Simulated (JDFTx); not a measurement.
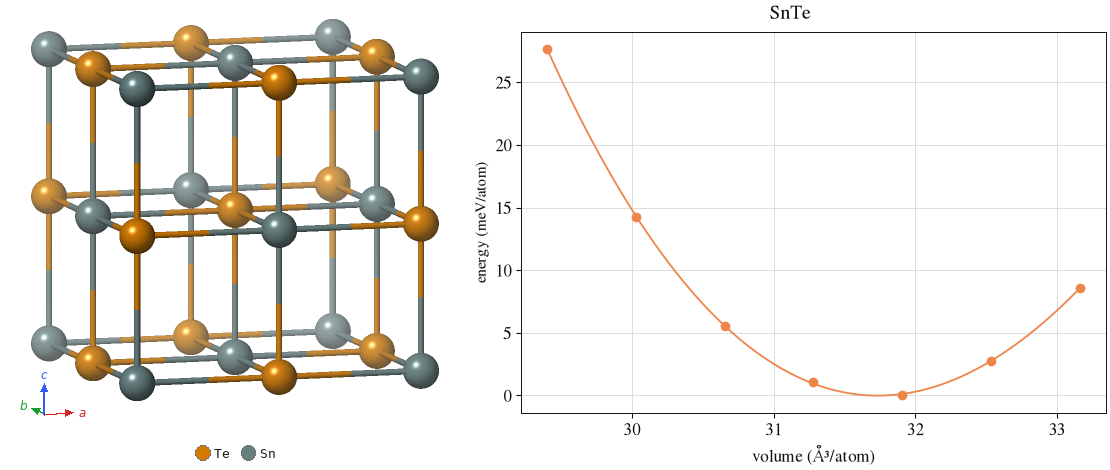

The picture above shows the energy against volume for SnTe, space group Fm-3m (No. 225). The conventional cell is drawn beside the plot.

Cell as given: a = 4.456 Å, b = 4.456 Å, c = 4.456 Å, α = 60.00°, β = 60.00°, γ = 60.00°; 2 atoms.

How it was computed, with JDFTx 1.7.0 (patched build): plane-wave DFT, no spin polarisation; energies at scaled volumes of the given cell, shape and fractions fixed, counted from the fit's minimum, third-order Birch-Murnaghan fit. Level: r2SCAN.

```tsv
setting	value
k mesh	5×5×5
occupations	Fermi–Dirac
smearing width	0.05 eV
potentials	SG15 PBE 1.2
wave cutoff	1088 eV
density cutoff	8708 eV
```

How stiff is the solid, and where is its volume at rest?

A third-order Birch–Murnaghan fit gives V0 = 31.74 Å³/atom, B0 = 46 GPa and B′ = 3.6.

Limits of the calculation: coarse mesh; metagga forces on grid.

The computed values:

| volume (Å³/atom) | energy (meV/atom) |
| --- | --- |
| 29.40 | 27.63 |
| 30.03 | 14.25 |
| 30.66 | 5.55 |
| 31.28 | 1.08 |
| 31.91 | 0.04 |
| 32.53 | 2.75 |
| 33.16 | 8.56 |
